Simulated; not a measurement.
# Field-gradient calculation, with input and output: LiCu$_{6}$OF$_{11}$ (part 1 of 2)

- system: LiCu$_{6}$OF$_{11}$ (P1, 19 atoms in the cell)
- method: DFT, PBE, plane-wave PAW, default files, scalar-relativistic, spin-polarised

The structure derives from a Materials Project entry. Figures and captions count atoms from 1; the log counts them from 0 in places.

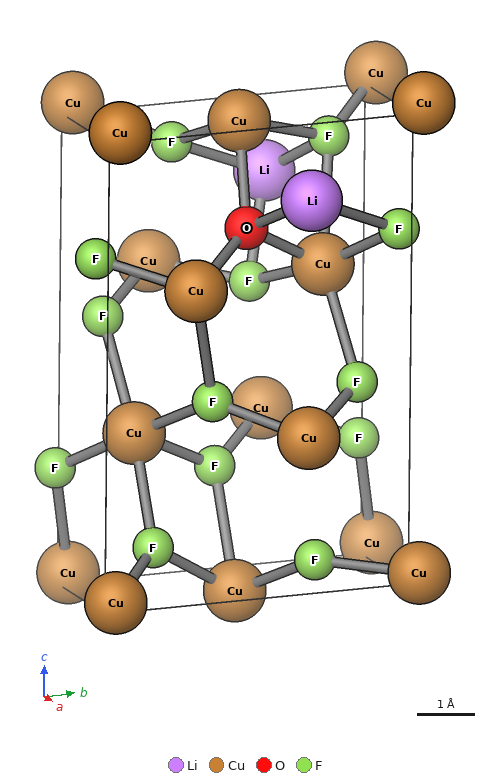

Figure 1. The structure as given in the input (ball-and-stick view of the cell of the calculation, seen slightly off an axis).

Input:
```yaml
crystal:
  lattice:
    - [4.8293886999, 0.0, 0.0]
    - [0.2458380047, 5.4103554764, 0.0]
    - [0.4602306311, 0.7032849895, 8.3641637103]
  atoms:
    - { symbol: Li, position: [0.003055, 0.669075, 0.83692] }
    - { symbol: Cu, position: [0.0178, 0.03271, 0.022653], spin: 1.0 }
    - { symbol: Cu, position: [0.522675, 0.502934, 0.986833], spin: 1.0 }
    - { symbol: Cu, position: [0.960022, 0.296938, 0.665392], spin: 1.0 }
    - { symbol: Cu, position: [0.506495, 0.786146, 0.662762], spin: 1.0 }
    - { symbol: Cu, position: [0.498829, 0.170073, 0.341716], spin: 1.0 }
    - { symbol: Cu, position: [0.006444, 0.665644, 0.332258], spin: 1.0 }
    - { symbol: O, position: [0.685096, 0.504582, 0.768778] }
    - { symbol: F, position: [0.184118, 0.334201, 0.930575] }
    - { symbol: F, position: [0.796149, 0.990352, 0.743245] }
    - { symbol: F, position: [0.298775, 0.833893, 0.918392] }
    - { symbol: F, position: [0.287287, 0.096289, 0.581264] }
    - { symbol: F, position: [0.177549, 0.596139, 0.617436] }
    - { symbol: F, position: [0.796626, 0.380492, 0.414703] }
    - { symbol: F, position: [0.71046, 0.870552, 0.419525] }
    - { symbol: F, position: [0.30767, 0.46699, 0.241193] }
    - { symbol: F, position: [0.705856, 0.203701, 0.109333] }
    - { symbol: F, position: [0.213571, 0.955749, 0.262953] }
    - { symbol: F, position: [0.821523, 0.71854, 0.058132] }
magnetization:
  spin_polarized: true
kpoints:
  mp_grid: { grid: [5, 5, 3] }
scf:
  occupations: { method: fermi_dirac, width: 0.02 }
hamiltonian:
  xc: pbe
  pseudopotentials: { kind: paw }
output:
  forces: true
  stress: true
  populations: true
  efg:
    quadrupole_moments_barn: { Li: -0.0401, Cu: -0.22, O: -0.02558 }
    contact_densities: true
```

Hardware: 2 threads of Arm Neoverse V2, 24 GiB of memory available, shared host.

Run as:
```bash
dft run input.yaml --threads 2 --pin off --max-ram 5120MiB --backend cpu --events-out ev --progress --plain --runs-dir out
```

Output:
```
Engine: dft, aarch64-unknown-linux-gnu
Pseudopotentials: kind: paw
Pseudopotential: Li, paw, valence charge 3, recommended cutoff 420 eV (normal), Li.paw
Pseudopotential: Cu, paw, valence charge 19, recommended cutoff 420 eV (normal), Cu.paw
Pseudopotential: O, paw, valence charge 6, recommended cutoff 420 eV (normal), O.paw
Pseudopotential: F, paw, valence charge 7, recommended cutoff 420 eV (normal), F.paw
Functional definition: PBE
  parameter kappa = 0.804
  parameter beta = 0.06672455060314922
  exchange = pbe_x(kappa = kappa, mu = beta*pi^2/3)
  correlation = pbe_c(beta = beta)
Crystal: 19 atoms, lattice volume = 218.545 Å³
Basis set: ecut = 420 eV, 4257 PW (Γ), exchange–correlation on 72×80×120 points (8 copies of the dense FFT grid, shifted against one another)
Bands: 124, of which v1, the nominal top of the filled ones, is band 100 counted from 1 (99 counted from 0)
Symmetry: 1 space group operations
Space group: P1 (ITA 1), of the structure as read, at distance tolerance 6.0e-5 Å
Magnetic group: BNS 1.1 (UNI 1), of the structure as read, at distance tolerance 6.0e-5 Å
k-points: 38 of 75 (time reversal used)
Non-local potential: Li, projectors of the file, l = 0: 3, l = 1: 2, l = 2: 1
Non-local potential: Cu, projectors of the file, l = 0: 3, l = 1: 2, l = 2: 3, l = 3: 1
Non-local potential: O, projectors of the file, l = 0: 2, l = 1: 2, l = 2: 1
Non-local potential: F, projectors of the file, l = 0: 2, l = 1: 2, l = 2: 1
PAW form: soft (Blöchl's): semilocal exchange-correlation on the pseudo side does not see the compensation charge
PAW one-centre angular grid: Li, 110 points (default); XC on 64 Gauss nodes
PAW one-centre angular grid: Cu, 590 points (default); XC on 64 Gauss nodes
PAW one-centre angular grid: O, 110 points (default); XC on 64 Gauss nodes
PAW one-centre angular grid: F, 110 points (default); XC on 64 Gauss nodes
Initial density: superposition of atomic densities (chi_scale 0.1, normalization cell, long waves kept (reshape's long-wave potential 0.79 eV rms))
Starting moments: Σ|m| = 6 μB on 6 of 19 sites
Initial wavefunctions: pseudopotential atomic-orbital guess
Functional: x = pbe(κ = 0.804, μ = 0.2195149727645171), c = pbe(β = 0.06672455060314922)
SCF iter   1: F=—  HF=-49449.144568 eV  |F-HF|=—  |Δ(HF+E_count)|=         —  Δρ=2.27e-1 (↑1.20e-1 ↓2.27e-1)  dr2=2.60e2  dr2_m=1.25e1  M=0.545 μB ∫|m|=0.711 μB  β_m=0.30  ethr=3.10e-3  ⟨swp⟩=5.9  Hψ=36197  notcnv=0  defer=84
preconditioner: auto → Kerker (q_TF=auto, 2.688 Å⁻¹)  [metal: Δε(μ)=0.002 eV  Ē_g=15.715 eV  σ=0.020 eV  W_gap=0.02  n_scr=70 (ndim 8)  ℏωp=30.8 eV  f_vac=0.113  D(μ)=18.08/eV (n_scr^D=208)]
spin=Collinear: Kerker preconditioning applied to the charge; magnetization (m = ρ↑ − ρ↓) channel mixes plain (no charge-response kernel on spin).
SCF iter   2: F=—  HF=-49417.587896 eV  |F-HF|=—  |Δ(HF+E_count)|=    3.16e1  Δρ=9.66e-2 (↑6.84e-2 ↓9.66e-2)  dr2=6.31e1  dr2_m=3.64e0  M=1.999 μB ∫|m|=2.109 μB  β_m=0.30  ethr=3.10e-3  ⟨swp⟩=4.0  Hψ=20276  notcnv=0  defer=1187
SCF iter   3: F=—  HF=-49414.351694 eV  |F-HF|=—  |Δ(HF+E_count)|=    3.24e0  Δρ=8.92e-2 (↑5.57e-2 ↓8.92e-2)  dr2=2.71e1  dr2_m=2.19e0  M=1.955 μB ∫|m|=2.018 μB  β_m=0.30  ethr=3.10e-3  ⟨swp⟩=2.5  Hψ=19120  notcnv=0  defer=1238
SCF iter   4: F=—  HF=-49412.394001 eV  |F-HF|=—  |Δ(HF+E_count)|=    1.96e0  Δρ=7.03e-2 (↑4.53e-2 ↓7.03e-2)  dr2=4.14e1  dr2_m=1.17e0  M=2.004 μB ∫|m|=2.078 μB  β_m=0.30  ethr=3.10e-3  ⟨swp⟩=2.9  Hψ=18838  notcnv=0  defer=1222
SCF iter   5: F=—  HF=-49410.981325 eV  |F-HF|=—  |Δ(HF+E_count)|=    1.41e0  Δρ=3.84e-2 (↑3.12e-2 ↓3.84e-2)  dr2=7.42e0  dr2_m=5.14e-1  M=1.854 μB ∫|m|=1.902 μB  β_m=0.30  ethr=3.10e-3  ⟨swp⟩=3.0  Hψ=11934  notcnv=0  defer=1222
SCF iter   6: F=—  HF=-49411.656952 eV  |F-HF|=—  |Δ(HF+E_count)|=   6.76e-1  Δρ=7.37e-2 (↑3.33e-2 ↓7.37e-2)  dr2=2.37e1  dr2_m=1.22e0  M=2.631 μB ∫|m|=2.675 μB  β_m=0.30  ethr=3.10e-3  ⟨swp⟩=2.1  Hψ=13496  notcnv=0  defer=1235
SCF iter   7: F=—  HF=-49411.328531 eV  |F-HF|=—  |Δ(HF+E_count)|=   3.28e-1  Δρ=6.64e-2 (↑3.73e-2 ↓6.64e-2)  dr2=2.17e1  dr2_m=1.07e0  M=2.500 μB ∫|m|=2.553 μB  β_m=0.30  ethr=3.10e-3  ⟨swp⟩=2.1  Hψ=10837  notcnv=0  defer=1235
SCF iter   8: F=—  HF=-49410.960805 eV  |F-HF|=—  |Δ(HF+E_count)|=   3.68e-1  Δρ=5.10e-2 (↑1.94e-2 ↓5.10e-2)  dr2=1.38e1  dr2_m=6.63e-1  M=3.156 μB ∫|m|=3.195 μB  β_m=0.30  ethr=3.10e-3  ⟨swp⟩=2.1  Hψ=11373  notcnv=0  defer=1221
SCF iter   9: F=—  HF=-49410.497322 eV  |F-HF|=—  |Δ(HF+E_count)|=   4.63e-1  Δρ=2.72e-2 (↑1.37e-2 ↓2.72e-2)  dr2=2.13e0  dr2_m=4.40e-1  M=2.847 μB ∫|m|=2.896 μB  β_m=0.30  ethr=3.10e-3  ⟨swp⟩=2.2  Hψ=9946  notcnv=0  defer=1221
SCF iter  10: F=—  HF=-49410.524667 eV  |F-HF|=—  |Δ(HF+E_count)|=   2.73e-2  Δρ=2.72e-2 (↑2.72e-2 ↓2.60e-2)  dr2=5.61e0  dr2_m=1.04e-1  M=2.641 μB ∫|m|=2.710 μB  β_m=0.30  ethr=1.07e-3  ⟨swp⟩=2.1  Hψ=12991  notcnv=0  defer=1230
SCF iter  11: F=—  HF=-49410.382258 eV  |F-HF|=—  |Δ(HF+E_count)|=   1.42e-1  Δρ=1.95e-2 (↑8.65e-3 ↓1.95e-2)  dr2=1.43e0  dr2_m=1.75e-1  M=2.811 μB ∫|m|=2.871 μB  β_m=0.30  ethr=1.07e-3  ⟨swp⟩=2.2  Hψ=10388  notcnv=0  defer=1230
SCF iter  12: F=—  HF=-49410.364187 eV  |F-HF|=—  |Δ(HF+E_count)|=   1.81e-2  Δρ=1.12e-2 (↑8.97e-3 ↓1.12e-2)  dr2=3.48e-1  dr2_m=1.33e-1  M=3.113 μB ∫|m|=3.173 μB  β_m=0.30  ethr=7.16e-4  ⟨swp⟩=2.0  Hψ=10860  notcnv=0  defer=1238
SCF iter  13: F=—  HF=-49410.424239 eV  |F-HF|=—  |Δ(HF+E_count)|=   6.01e-2  Δρ=1.23e-2 (↑1.23e-2 ↓1.09e-2)  dr2=5.82e-1  dr2_m=1.35e-1  M=3.182 μB ∫|m|=3.251 μB  β_m=0.30  ethr=1.74e-4  ⟨swp⟩=2.0  Hψ=10811  notcnv=0  defer=1244
SCF iter  14: F=—  HF=-49410.445125 eV  |F-HF|=—  |Δ(HF+E_count)|=   2.09e-2  Δρ=1.25e-2 (↑7.24e-3 ↓1.25e-2)  dr2=3.27e-1  dr2_m=1.43e-1  M=3.247 μB ∫|m|=3.334 μB  β_m=0.30  ethr=1.74e-4  ⟨swp⟩=2.1  Hψ=10153  notcnv=0  defer=1244
SCF iter  15: F=—  HF=-49410.468441 eV  |F-HF|=—  |Δ(HF+E_count)|=   2.33e-2  Δρ=8.97e-3 (↑7.22e-3 ↓8.97e-3)  dr2=1.14e-1  dr2_m=1.15e-1  M=3.367 μB ∫|m|=3.490 μB  β_m=0.30  ethr=1.64e-4  ⟨swp⟩=2.1  Hψ=8815  notcnv=0  defer=1247
Mixer restart at iter 15: flushing history
spin-set hold released at iteration 15 (site moments' squared step at or under half its running peak, from the soft ceiling on): the magnetisation degrees of freedom join the quasi-Newton model from the next iteration; the mixer history was flushed
SCF iter  16: F=—  HF=-49410.483999 eV  |F-HF|=—  |Δ(HF+E_count)|=   1.56e-2  Δρ=8.09e-3 (↑8.09e-3 ↓7.75e-3)  dr2=8.50e-2  dr2_m=1.02e-1  M=3.398 μB ∫|m|=3.555 μB  β_m=0.54  ethr=5.71e-5  ⟨swp⟩=2.1  Hψ=10253  notcnv=0  defer=1247
SCF iter  17: F=—  HF=-49410.574461 eV  |F-HF|=—  |Δ(HF+E_count)|=   9.05e-2  Δρ=2.59e-2 (↑8.88e-3 ↓2.59e-2)  dr2=2.06e0  dr2_m=2.90e-1  M=3.789 μB ∫|m|=4.043 μB  β_m=0.18  ethr=4.25e-5  ⟨swp⟩=3.0  Hψ=17545  notcnv=0  defer=1255  recentre
SCF iter  18: F=—  HF=-49410.506680 eV  |F-HF|=—  |Δ(HF+E_count)|=   6.78e-2  Δρ=9.45e-3 (↑5.34e-3 ↓9.45e-3)  dr2=1.30e-1  dr2_m=8.90e-2  M=3.449 μB ∫|m|=3.724 μB  β_m=0.09  ethr=4.25e-5  ⟨swp⟩=2.9  Hψ=17589  notcnv=0  defer=1250
SCF iter  19: F=—  HF=-49410.521217 eV  |F-HF|=—  |Δ(HF+E_count)|=   1.45e-2  Δρ=6.44e-3 (↑6.44e-3 ↓6.11e-3)  dr2=4.85e-2  dr2_m=6.95e-2  M=3.584 μB ∫|m|=3.947 μB  β_m=0.30  ethr=4.25e-5  ⟨swp⟩=2.1  Hψ=9167  notcnv=0  defer=1250
SCF iter  20: F=—  HF=-49410.556171 eV  |F-HF|=—  |Δ(HF+E_count)|=   3.50e-2  Δρ=5.87e-3 (↑5.87e-3 ↓5.26e-3)  dr2=3.11e-2  dr2_m=5.47e-2  M=3.775 μB ∫|m|=4.414 μB  β_m=0.65  ethr=2.43e-5  ⟨swp⟩=2.5  Hψ=12889  notcnv=0  defer=1250
SCF iter  21: F=—  HF=-49410.569245 eV  |F-HF|=—  |Δ(HF+E_count)|=   1.31e-2  Δρ=8.89e-3 (↑3.96e-3 ↓8.89e-3)  dr2=7.10e-2  dr2_m=7.64e-2  M=3.803 μB ∫|m|=4.555 μB  β_m=0.82  ethr=1.56e-5  ⟨swp⟩=2.1  Hψ=11386  notcnv=0  defer=1259
SCF iter  22: F=—  HF=-49410.632381 eV  |F-HF|=—  |Δ(HF+E_count)|=   6.31e-2  Δρ=2.11e-2 (↑3.95e-3 ↓2.11e-2)  dr2=8.14e-1  dr2_m=2.36e-1  M=3.967 μB ∫|m|=4.903 μB  β_m=0.27  ethr=1.56e-5  ⟨swp⟩=2.9  Hψ=16634  notcnv=0  defer=1259  recentre
SCF iter  23: F=—  HF=-49410.584827 eV  |F-HF|=—  |Δ(HF+E_count)|=   4.76e-2  Δρ=6.73e-3 (↑4.43e-3 ↓6.73e-3)  dr2=3.22e-2  dr2_m=5.85e-2  M=3.937 μB ∫|m|=4.818 μB  β_m=0.53  ethr=1.56e-5  ⟨swp⟩=2.7  Hψ=17767  notcnv=0  defer=1271
SCF iter  24: F=—  HF=-49410.615560 eV  |F-HF|=—  |Δ(HF+E_count)|=   3.07e-2  Δρ=8.41e-3 (↑3.20e-3 ↓8.41e-3)  dr2=1.98e-1  dr2_m=3.03e-2  M=4.000 μB ∫|m|=5.103 μB  β_m=0.75  ethr=1.56e-5  ⟨swp⟩=2.3  Hψ=15310  notcnv=0  defer=1277
SCF iter  25: F=—  HF=-49410.616919 eV  |F-HF|=—  |Δ(HF+E_count)|=   1.36e-3  Δρ=7.44e-3 (↑3.66e-3 ↓7.44e-3)  dr2=1.54e-1  dr2_m=2.29e-2  M=3.998 μB ∫|m|=5.009 μB  β_m=0.54  ethr=1.56e-5  ⟨swp⟩=3.0  Hψ=17254  notcnv=0  defer=1277
SCF iter  26: F=—  HF=-49410.605283 eV  |F-HF|=—  |Δ(HF+E_count)|=   1.16e-2  Δρ=2.80e-3 (↑8.77e-4 ↓2.80e-3)  dr2=1.82e-2  dr2_m=3.91e-3  M=4.000 μB ∫|m|=5.074 μB  β_m=0.64  ethr=1.56e-5  ⟨swp⟩=2.0  Hψ=11651  notcnv=0  defer=1282
SCF iter  27: F=—  HF=-49410.607909 eV  |F-HF|=—  |Δ(HF+E_count)|=   2.63e-3  Δρ=4.69e-3 (↑1.43e-3 ↓4.69e-3)  dr2=4.77e-2  dr2_m=1.01e-2  M=4.000 μB ∫|m|=5.106 μB  β_m=0.44  ethr=9.12e-6  ⟨swp⟩=2.2  Hψ=16458  notcnv=0  defer=1282  recentre
SCF iter  28: F=—  HF=-49410.604064 eV  |F-HF|=—  |Δ(HF+E_count)|=   3.85e-3  Δρ=6.88e-4 (↑4.35e-4 ↓6.88e-4)  dr2=1.86e-3  dr2_m=4.61e-4  M=4.000 μB ∫|m|=5.092 μB  β_m=0.67  ethr=9.12e-6  ⟨swp⟩=2.0  Hψ=13276  notcnv=0  defer=1282
SCF iter  29: F=—  HF=-49410.604285 eV  |F-HF|=—  |Δ(HF+E_count)|=   2.21e-4  Δρ=1.14e-3 (↑4.69e-4 ↓1.14e-3)  dr2=3.78e-3  dr2_m=5.16e-4  M=4.000 μB ∫|m|=5.090 μB  β_m=0.57  ethr=9.32e-7  ⟨swp⟩=2.0  Hψ=12020  notcnv=0  defer=1282
SCF iter  30: F=—  HF=-49410.604103 eV  |F-HF|=—  |Δ(HF+E_count)|=   1.82e-4  Δρ=7.09e-4 (↑1.98e-4 ↓7.09e-4)  dr2=1.59e-3  dr2_m=2.24e-4  M=4.000 μB ∫|m|=5.105 μB  β_m=0.44  ethr=9.32e-7  ⟨swp⟩=2.0  Hψ=10456  notcnv=0  defer=1282
SCF iter  31: F=—  HF=-49410.604028 eV  |F-HF|=—  |Δ(HF+E_count)|=   7.52e-5  Δρ=3.24e-4 (↑1.19e-4 ↓3.24e-4)  dr2=5.38e-4  dr2_m=5.36e-5  M=4.000 μB ∫|m|=5.102 μB  β_m=0.47  ethr=7.94e-7  ⟨swp⟩=1.0  Hψ=8211  notcnv=0  defer=1282
SCF iter  32: F=—  HF=-49410.604004 eV  |F-HF|=—  |Δ(HF+E_count)|=   2.38e-5  Δρ=2.43e-4 (↑9.09e-5 ↓2.43e-4)  dr2=3.88e-4  dr2_m=2.58e-5  M=4.000 μB ∫|m|=5.100 μB  β_m=0.52  ethr=2.69e-7  ⟨swp⟩=1.0  Hψ=8137  notcnv=0  defer=1282
SCF iter  33: F=—  HF=-49410.603993 eV  |F-HF|=—  |Δ(HF+E_count)|=   1.10e-5  Δρ=4.19e-4 (↑5.52e-5 ↓4.19e-4)  dr2=4.77e-4  dr2_m=8.50e-5  M=4.000 μB ∫|m|=5.099 μB  β_m=0.57  ethr=1.94e-7  ⟨swp⟩=1.0  Hψ=8137  notcnv=0  defer=1282
SCF iter  34: F=—  HF=-49410.604003 eV  |F-HF|=—  |Δ(HF+E_count)|=   1.01e-5  Δρ=2.78e-4 (↑1.69e-4 ↓2.78e-4)  dr2=4.64e-4  dr2_m=2.46e-5  M=4.000 μB ∫|m|=5.098 μB  β_m=0.41  ethr=1.94e-7  ⟨swp⟩=1.5  Hψ=8363  notcnv=0  defer=1282
SCF iter  35: F=—  HF=-49410.603972 eV  |F-HF|=—  |Δ(HF+E_count)|=   3.17e-5  Δρ=1.37e-4 (↑3.44e-5 ↓1.37e-4)  dr2=6.46e-5  dr2_m=6.65e-6  M=4.000 μB ∫|m|=5.099 μB  β_m=0.34  ethr=1.94e-7  ⟨swp⟩=1.8  Hψ=8343  notcnv=0  defer=1282
SCF iter  36: F=—  HF=-49410.603860 eV  |F-HF|=—  |Δ(HF+E_count)|=   1.12e-4  Δρ=9.42e-5 (↑2.50e-5 ↓9.42e-5)  dr2=2.37e-5  dr2_m=5.46e-6  M=4.000 μB ∫|m|=5.099 μB  β_m=0.36  ethr=3.23e-8  ⟨swp⟩=2.0  Hψ=11612  notcnv=0  defer=1282
SCF iter  37: F=—  HF=-49410.603859 eV  |F-HF|=—  |Δ(HF+E_count)|=   6.89e-7  Δρ=7.68e-5 (↑2.91e-5 ↓7.68e-5)  dr2=1.66e-5  dr2_m=3.54e-6  M=4.000 μB ∫|m|=5.098 μB  β_m=0.51  ethr=1.18e-8  ⟨swp⟩=1.1  Hψ=8141  notcnv=0  defer=1282
SCF iter  38: F=—  HF=-49410.603862 eV  |F-HF|=—  |Δ(HF+E_count)|=   3.36e-6  Δρ=1.80e-4 (↑5.18e-5 ↓1.80e-4)  dr2=8.78e-5  dr2_m=1.29e-5  M=4.000 μB ∫|m|=5.098 μB  β_m=0.36  ethr=8.31e-9  ⟨swp⟩=2.0  Hψ=10257  notcnv=0  defer=1282  recentre
SCF iter  39: F=—  HF=-49410.603859 eV  |F-HF|=—  |Δ(HF+E_count)|=   3.36e-6  Δρ=5.29e-5 (↑1.75e-5 ↓5.29e-5)  dr2=6.49e-6  dr2_m=1.69e-6  M=4.000 μB ∫|m|=5.098 μB  β_m=0.29  ethr=8.31e-9  ⟨swp⟩=2.0  Hψ=14208  notcnv=0  defer=1282
SCF iter  40: F=—  HF=-49410.603859 eV  |F-HF|=—  |Δ(HF+E_count)|=   2.48e-7  Δρ=2.20e-5 (↑6.60e-6 ↓2.20e-5)  dr2=1.62e-6  dr2_m=2.72e-7  M=4.000 μB ∫|m|=5.097 μB  β_m=0.47  ethr=3.25e-9  ⟨swp⟩=2.0  Hψ=9324  notcnv=0  defer=1282
SCF iter  41: F=—  HF=-49410.603859 eV  |F-HF|=—  |Δ(HF+E_count)|=   4.20e-8  Δρ=1.46e-5 (↑5.11e-6 ↓1.46e-5)  dr2=7.09e-7  dr2_m=1.02e-7  M=4.000 μB ∫|m|=5.097 μB  β_m=0.56  ethr=8.09e-10  ⟨swp⟩=1.0  Hψ=8137  notcnv=0  defer=1282
SCF iter  42: F=—  HF=-49410.603859 eV  |F-HF|=—  |Δ(HF+E_count)|=   4.29e-8  Δρ=1.38e-5 (↑6.15e-6 ↓1.38e-5)  dr2=6.47e-7  dr2_m=7.07e-8  M=4.000 μB ∫|m|=5.097 μB  β_m=0.44  ethr=3.55e-10  ⟨swp⟩=2.0  Hψ=10205  notcnv=0  defer=1282
SCF iter  43: F=—  HF=-49410.603859 eV  |F-HF|=—  |Δ(HF+E_count)|=   1.38e-8  Δρ=2.18e-5 (↑3.33e-6 ↓2.18e-5)  dr2=1.16e-6  dr2_m=2.15e-7  M=4.000 μB ∫|m|=5.097 μB  β_m=0.30  ethr=3.24e-10  ⟨swp⟩=2.0  Hψ=9811  notcnv=0  defer=1282
SCF iter  44: F=—  HF=-49410.603859 eV  |F-HF|=—  |Δ(HF+E_count)|=   4.02e-8  Δρ=7.08e-6 (↑1.28e-6 ↓7.08e-6)  dr2=1.69e-7  dr2_m=2.28e-8  M=4.000 μB ∫|m|=5.097 μB  β_m=0.48  ethr=3.24e-10  ⟨swp⟩=1.0  Hψ=8137  notcnv=0  defer=1282
SCF iter  45: F=-49410.603859 eV  HF=-49410.603859 eV  |F-HF|=5.73e-8  |Δ(HF+E_count)|=   1.53e-9  Δρ=3.66e-6 (↑1.10e-6 ↓3.66e-6)  dr2=6.63e-8  dr2_m=4.77e-9  M=4.000 μB ∫|m|=5.097 μB  ethr=5.00e-11  ⟨swp⟩=9.2  Hψ=39435  notcnv=0
SCF 1 converged in 45 iterations: F = -49410.603859 eV  dr2 = 6.63e-8
  greatest PAW one-centre occupation: 1.000 electrons in one spin orbital (limit 2), on the Cu atom at site 5 (counted from 0), in its partial waves of l = 0
```

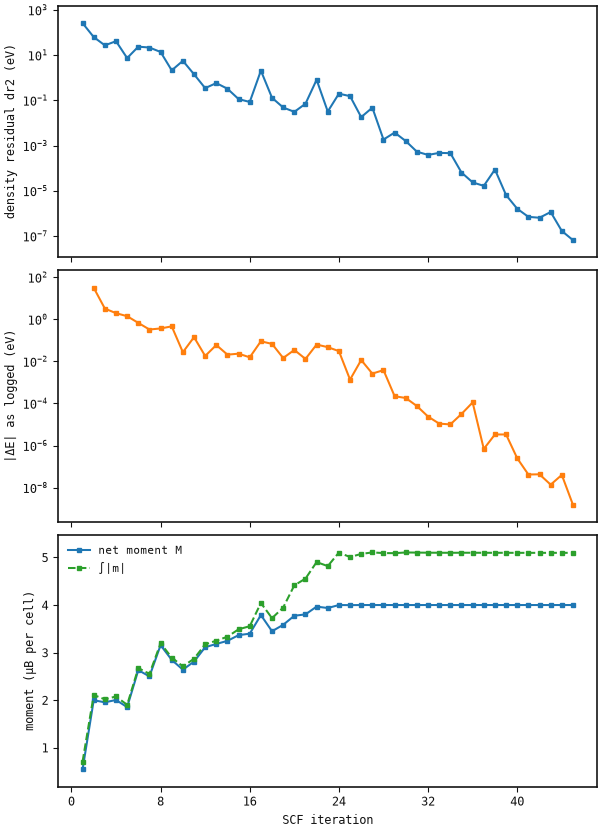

Figure 2. Convergence of the self-consistent field: density residual dr2, size of the energy change and magnetic moment against the SCF iteration. The residual falls unevenly and jumps up by a factor of two or more 9 times on the way down. The net moment goes from 0.5 to 4.0 μB per cell.

```
SCF converged after 45 iterations
Magnetization: 3.9997 μB (101.9998 up, 98.0002 down)
Absolute magnetization: 5.0872 μB (∫|ρ↑−ρ↓|, with the PAW one-centre terms)
Spin contamination: 0.4545 ħ² per cell (⟨S²⟩ above its minimum at these occupations)
```

Cost: the run behind this (19 atoms in its input) needed 8 min of wall time on 2 threads of Arm Neoverse V2. The machine was shared, so the time is rough. The program was a development build.
